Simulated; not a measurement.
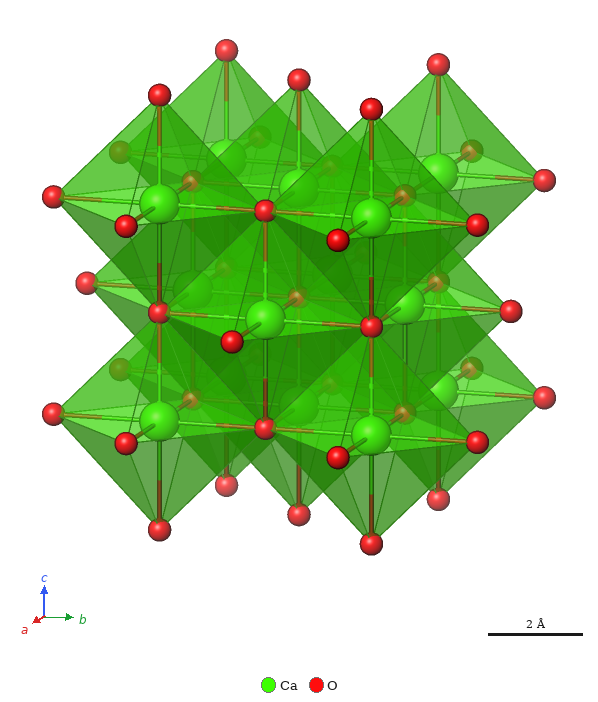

Figure 1. The starting structure (polyhedral view of the cell 4 times as large as that of the calculation, set on its symmetry axes, seen slightly off an axis; polyhedra are completed across the faces of the cell).

Geometry relaxation, with input and output: CaO

System: CaO (Fm-3m, 2 atoms in the cell).
Method: DFT, PBEsol, plane waves, PAW, no spin polarisation.

The structure derives from an entry of the Crystallography Open Database.

Input
```yaml
crystal:
  lattice:
    - [0.0, 2.3835706959, 2.3835706959]
    - [2.3835706959, 0.0, 2.3835706959]
    - [2.3835706959, 2.3835706959, 0.0]
  atoms:
    - { symbol: Ca, position: [0.0, 0.0, 0.0] }
    - { symbol: O, position: [0.5, 0.5, 0.5] }
basis:
  ecutwfc: 420
kpoints:
  mp_grid: { grid: [8, 8, 8] }
hamiltonian:
  xc: pbesol
scf:
  occupations: { method: fixed }
  n_extra_bands: 8
output:
  forces: true
  eigenvalues: true
  stress: true
relax:
  adjacent_minimum: "off"
  f_tol: 0.001
  max_steps: 60
  cell: { stress_tol: 0.01 }
```

Run on 1 thread of Arm Neoverse V1, 24 GiB of memory available, shared host.

Launched with:
```bash
dft run input.yaml --threads 1 --pin off --max-ram 4096MiB --backend cpu --events-out ev --progress --plain --runs-dir out
```

What the program printed
```
scf.n_extra_bands = 8 over 8 filled bands (N_el = 16.0): the run solves 16 bands
Engine: dft, aarch64-unknown-linux-gnu
Pseudopotentials: kind: paw
Pseudopotential: Ca, paw, valence charge 10, recommended cutoff 420 eV (normal), Ca.paw
Pseudopotential: O, paw, valence charge 6, recommended cutoff 420 eV (normal), O.paw
Functional definition: PBEsol
  exchange = pbesol_x
  correlation = pbesol_c
Crystal: 2 atoms, lattice volume = 27.084 Å³
Basis set: ecut = 420 eV, 531 PW (Γ), exchange–correlation on 48×48×48 points (8 copies of the dense FFT grid, shifted against one another)
Bands: 16, of which v1, the nominal top of the filled ones, is band 8 counted from 1 (7 counted from 0)
Symmetry: 48 space group operations
Space group: Fm-3m (ITA 225), of the structure as read, at distance tolerance 3.0e-5 Å
k-points: 29 of 512
Non-local potential: Ca, projectors of the file, l = 0: 3, l = 1: 2, l = 2: 2
Non-local potential: O, projectors of the file, l = 0: 2, l = 1: 2, l = 2: 1
PAW form: soft (Blöchl's): semilocal exchange-correlation on the pseudo side does not see the compensation charge
PAW frozen core: Ca, regenerated for the run's functional, and the local potential with it (the file was generated under x = pbe(κ = 0.804, μ = 0.2195149727645171), c = pbe(β = 0.06672455060314922))
PAW frozen core: O, regenerated for the run's functional, and the local potential with it (the file was generated under x = pbe(κ = 0.804, μ = 0.2195149727645171), c = pbe(β = 0.06672455060314922))
PAW one-centre angular grid: Ca, 110 points (default); XC on 64 Gauss nodes
PAW one-centre angular grid: O, 110 points (default); XC on 64 Gauss nodes
Initial density: superposition of atomic densities (neutral atoms: chi_scale 0, normalization atom), corrected by the library's trained network
Initial wavefunctions: pseudopotential atomic-orbital guess
Functional: x = pbesol(κ = 0.804, μ = 0.12345679012345678), c = pbesol(β = 0.046)
SCF iter   1: F=—  HF=-2358.118430 eV  |F-HF|=—  |Δ(HF+E_count)|=         —  Δρ=1.49e-2  dr2=5.38e-2  ethr=1.77e-3  ⟨swp⟩=4.8  Hψ=2447  notcnv=0  defer=82
preconditioner: auto → none  [insulator: Δε(μ)=3.330 eV  Ē_g=20.879 eV  n_scr=8 (ndim 8)  ℏωp=26.7 eV  f_vac=0.000  ε∞_Penn≈2.6]
SCF iter   2: F=—  HF=-2358.113639 eV  |F-HF|=—  |Δ(HF+E_count)|=   4.79e-3  Δρ=1.25e-2  dr2=3.56e-2  ethr=3.36e-4  ⟨swp⟩=2.0  Hψ=862  notcnv=0  defer=155
SCF iter   3: F=—  HF=-2358.104950 eV  |F-HF|=—  |Δ(HF+E_count)|=   8.69e-3  Δρ=1.21e-3  dr2=3.44e-4  ethr=2.23e-4  ⟨swp⟩=2.0  Hψ=548  notcnv=0  defer=166
SCF iter   4: F=—  HF=-2358.104897 eV  |F-HF|=—  |Δ(HF+E_count)|=   5.31e-5  Δρ=3.08e-4  dr2=7.82e-6  ethr=2.15e-6  ⟨swp⟩=2.0  Hψ=659  notcnv=0  defer=169
SCF iter   5: F=—  HF=-2358.104911 eV  |F-HF|=—  |Δ(HF+E_count)|=   1.39e-5  Δρ=7.09e-5  dr2=1.18e-6  ethr=4.89e-8  ⟨swp⟩=2.2  Hψ=508  notcnv=0  defer=62
SCF iter   6: F=-2358.104910 eV  HF=-2358.104910 eV  |F-HF|=4.03e-10  |Δ(HF+E_count)|=   2.74e-7  Δρ=4.75e-6  dr2=2.52e-9  ethr=6.25e-10  ⟨swp⟩=8.6  Hψ=3072  notcnv=0
SCF 1 converged in 6 iterations: F = -2358.104910 eV  dr2 = 2.52e-9
  greatest PAW one-centre occupation: 0.996 electrons in one spin orbital (limit 2), on the Ca atom at site 0 (counted from 0), in its partial waves of l = 0
relax step   1: F+E_penalty+E_count = -2358.10491044 eV  Δ(F+E_penalty+E_count) = +0.000e0 eV  max|allowed force component| = 6.804e-30 eV/Å  Δτ_max = 0.0000 Å  P = -0.006 GPa  Ω = 27.084 Å³  (6 SCF iters, dr2 threshold 1.00e-7 eV, accepted)
Initial density: handed on by an earlier stage of this run
Initial wavefunctions: pseudopotential atomic-orbital guess (no wavefunctions were taken with the density)
iter 1 solved again at ethr=7.86e-7 eV; its pass at ethr=3.10e-3 eV (dr2=1.26e-4 eV) is discarded
SCF iter   1: F=—  HF=-2358.104901 eV  |F-HF|=—  |Δ(HF+E_count)|=         —  Δρ=5.05e-6  dr2=2.83e-9  ethr=7.86e-7  ⟨swp⟩=2.1  Hψ=3396  notcnv=0  defer=162
eigensolver tolerance schedule: the retry pair's looser diagonalisation over-reported the residual by 44458.57 of it (diagonalisation noise at an unbounded share of the residual, at the tolerance the schedule requests for it); recorded, not acted on — ethr = c·dr2/N_el stays at c = 1.0e-1
preconditioner: auto → none  [insulator: Δε(μ)=3.544 eV  Ē_g=20.957 eV  n_scr=8 (ndim 8)  ℏωp=26.7 eV  f_vac=0.000  ε∞_Penn≈2.6]
SCF iter   2: F=—  HF=-2358.104910 eV  |F-HF|=—  |Δ(HF+E_count)|=   9.14e-6  Δρ=2.74e-6  dr2=1.42e-9  ethr=1.77e-11  ⟨swp⟩=2.5  Hψ=673  notcnv=0  defer=71
SCF iter   3: F=—  HF=-2358.104910 eV  |F-HF|=—  |Δ(HF+E_count)|=  2.01e-10  Δρ=1.51e-6  dr2=1.82e-10  ethr=8.86e-12  ⟨swp⟩=2.0  Hψ=485  notcnv=0  defer=71
SCF iter   4: F=—  HF=-2358.104910 eV  |F-HF|=—  |Δ(HF+E_count)|=  1.33e-10  Δρ=4.48e-7  dr2=1.62e-11  ethr=1.14e-12  ⟨swp⟩=2.2  Hψ=499  notcnv=0  defer=71
SCF iter   5: F=-2358.104910 eV  HF=-2358.104910 eV  |F-HF|=4.55e-13  |Δ(HF+E_count)|=  1.77e-11  Δρ=8.07e-8  dr2=6.06e-13  ethr=1.00e-12  ⟨swp⟩=8.5  Hψ=3154  notcnv=0
SCF 2 converged in 5 iterations: F = -2358.104910 eV  dr2 = 6.06e-13
relax step   2: F+E_penalty+E_count = -2358.10491044 eV  Δ(F+E_penalty+E_count) = -1.020e-9 eV  max|allowed force component| = 1.045e-29 eV/Å  Δτ_max = 0.0000 Å  P = -0.006 GPa  Ω = 27.084 Å³  stress off target by 5.88e-3 GPa  SCF on the basis re-selected at this cell (its energy is not comparable with the rows above)  (5 SCF iters)
```

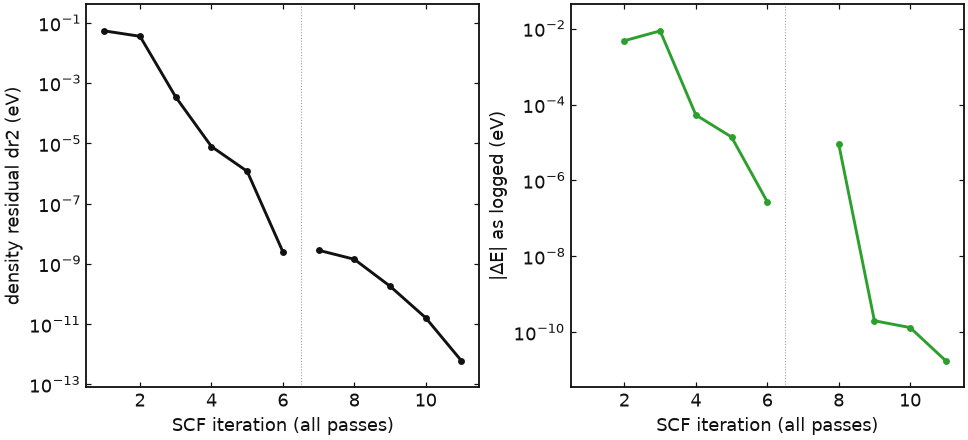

Figure 2. Convergence of the self-consistent field: density residual dr2 and size of the energy change against the SCF iteration. The dotted lines part the SCF passes of the relaxation: geometry steps, rejected trials and re-solves on a re-selected basis. The passes take 6 and 5 iterations.

```
basis re-selected at this cell: Δ(F+E_penalty+E_count) = -1.020e-9 eV, ΔP = -0.000 GPa vs the last step (what re-selecting the basis moved, of the pressure what is left beyond the Pulay correction that the steps carried, after the strain that the cell walked since its last selection, with what the two solves' SCF thresholds leave and, on support functions, any second-order correction that the steps lacked; it is no measure of the basis error at this ecutwfc). This SCF's stress stands 5.88e-3 GPa from its target on what of the cell is left free (relax.cell.stress_tol is 1.00e-2 GPa) and its largest allowed force component is 1.05e-29 eV/Å (relax.f_tol is 1.00e-3 eV/Å): within both
SCF converged after 5 iterations
Free energy (F): -2358.104910 eV
Harris-Foulkes:  -2358.104910 eV  (|F-HF|=4.55e-13)
Internal energy: -2358.104910 eV  (E = F + TS)
E sigma→0 (E₀):  -2358.104910 eV
Fermi energy:    7.812343 eV
--- Per-component energies (eV) ---
  E_band       = -96.844326
  E_kinetic    = 455.579300
  E_local      = -877.081440  (includes V_loc(G=0)·N_el)
  E_nonlocal   = 112.867534
  E_hartree    = 289.353256
  E_xc         = -210.709273
  E_vxc        = -266.547621  (∫ρ·V_xc dr)
  E_paw        = -989.036161  (= ΣΔE_a)
  E_vpaw       = -100.371019  (= ΣTr[D̂ρ^β])
  E_aug_tail   = 0.002397  (compensation charges beyond the density's cutoff)
  E_ewald      = -1139.234606
  E_core_change = 0.154082  (= ΣΔE_core)
  E_smearing   = -0.000000  (= −TS)
  E_closure    = -0.000000  (closes the sum)
  Σ components = -2358.104910   (vs F -2358.104910, Δ=0.00e0)
--- Forces (eV/Å), atoms counted from 1 ---
  atom   1  Ca    -0.00000000    -0.00000000    -0.00000000
  atom   2  O      0.00000000     0.00000000    -0.00000000
  max |Σ_I F_I| component: 1.70e-29 eV/Å
--- Stress (GPa, compression-positive) ---
       -0.005880       0.000000       0.000000
       -0.000000      -0.005880       0.000000
        0.000000       0.000000      -0.005880
  P = ⅓ Tr σ = -0.0059 GPa (-0.059 kbar)
--- Band table (eV; the first three rows and the last of 29) ---
  k-point 0: bands = ["-29.4753", "-10.3012", "-10.3012", "-10.3012", "-7.6641", "7.8123", "7.8123", "7.8123", "12.5917", "14.0789", "14.0789", "14.0789", "15.6574", "15.6574", "22.7111", "30.5670"]
  k-point 1: bands = ["-29.4581", "-10.5510", "-10.3098", "-10.3098", "-7.4060", "7.2575", "7.5911", "7.5911", "13.2879", "14.0304", "14.3551", "14.3551", "16.0443", "16.0443", "23.3621", "29.5217"]
  k-point 2: bands = ["-29.4163", "-11.0329", "-10.3305", "-10.3305", "-6.9020", "6.2203", "7.1195", "7.1195", "14.0888", "14.7698", "15.0825", "15.0825", "16.9744", "16.9744", "23.8783", "27.9370"]
  k-point 28: bands = ["-29.3201", "-10.7973", "-10.7692", "-10.7692", "-6.9712", "6.4761", "6.7383", "6.7383", "14.1545", "14.1545", "16.3971", "17.5874", "18.0299", "21.9220", "22.1659", "22.1659"]
--- Relaxed structure (1 steps of the walk, 1 accepted, 1 SCFs on fresh bases) ---
  F+E_penalty+E_count = -2358.10491044 eV   max|allowed force component| = 1.045e-29 eV/Å   (the final SCF, on the basis selected at the relaxed cell)
  cell:  # Å, volume = 27.0841 Å³
    - [0.0, 2.3835706959, 2.3835706959]
    - [2.3835706959, 0.0, 2.3835706959]
    - [2.3835706959, 2.3835706959, 0.0]
  atoms:
    - { symbol: Ca, position: [0.0, 0.0, 0.0] }
    - { symbol: O, position: [0.5, 0.5, 0.5] }
```

Trajectory as extended XYZ (Å, eV, eV/Å), 2 frames, from step=1 to step=2
```
2
Lattice="0.0000 2.3836 2.3836 2.3836 0.0000 2.3836 2.3836 2.3836 0.0000" Properties=species:S:1:pos:R:3:forces:R:3 step=1 energy=-2358.10491 pressure_GPa=-0.01
Ca    0.0000    0.0000    0.0000    0.0000   0.0000   0.0000
O     2.3836    2.3836    2.3836    0.0000   0.0000   0.0000
2
Lattice="0.0000 2.3836 2.3836 2.3836 0.0000 2.3836 2.3836 2.3836 0.0000" Properties=species:S:1:pos:R:3:forces:R:3 step=2 energy=-2358.10491 pressure_GPa=-0.01
Ca    0.0000    0.0000    0.0000    0.0000   0.0000   0.0000
O     2.3836    2.3836    2.3836    0.0000   0.0000   0.0000
```

Summary

```tsv
quantity	value
outcome	converged
space group (tolerance 0.01 Å)	Fm-3m (225)
electrons treated	16
free energy	−2358.1049 eV
Fermi energy	7.812 eV
gap on the k-point mesh	3.54 eV
pressure	−0.01 GPa
final volume	27.08 Å³
largest force (length of the vector) at the end	under 0.001 eV/Å
final cell	a = 3.371 Å, b = 3.371 Å, c = 3.371 Å, α = 60.00°, β = 60.00°, γ = 60.00°
wall time	1.9 s
peak memory	0.27 GiB
```

Settings chosen away from the usual ones: scf.n_extra_bands set to 8.
